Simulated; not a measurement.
# AgCl: vibrational heat capacity

Chlorargyrite (AgCl, space group Fm3̄m, No. 225), with a = 5.354 Å. The phonons behind the curve were computed with LDA by linear response on a 4 × 4 × 4 mesh of wavevectors (a plane-wave cutoff of 420 eV and 8 × 8 × 8 k-points), at the computed lattice constants.

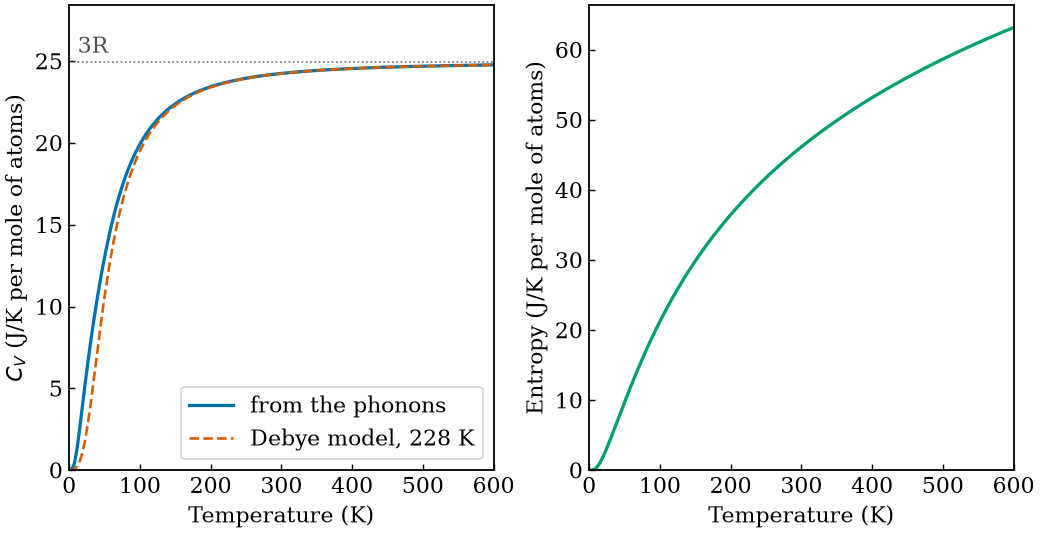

At 300 K the heat capacity is 24.2 J/K per mole of atoms, 97 % of the classical 3R = 24.9. Half of 3R is reached at 48 K and 90 % at 152 K. The highest phonon frequency is 212 cm⁻¹, which corresponds to 304 K: far below that temperature the stiffest modes are hardly excited. The dashed line is a Debye model with 228 K, taken from the second moment of the spectrum. It departs most near 30 K, where it is 3.8 J/K lower than the sum over the computed modes. The vibrational entropy at 300 K is 46.1 J/K per mole of atoms. The calculation is harmonic and at constant volume, so a measured heat capacity at constant pressure lies somewhat higher at high temperature.

Measured cost: 70 s on 4 threads of Arm Neoverse V2, shared host (DFPT phonons, LDA, AgCl, 2 atoms, k-mesh 8×8×8, cutoff 420 eV, q-mesh 4×4×4).
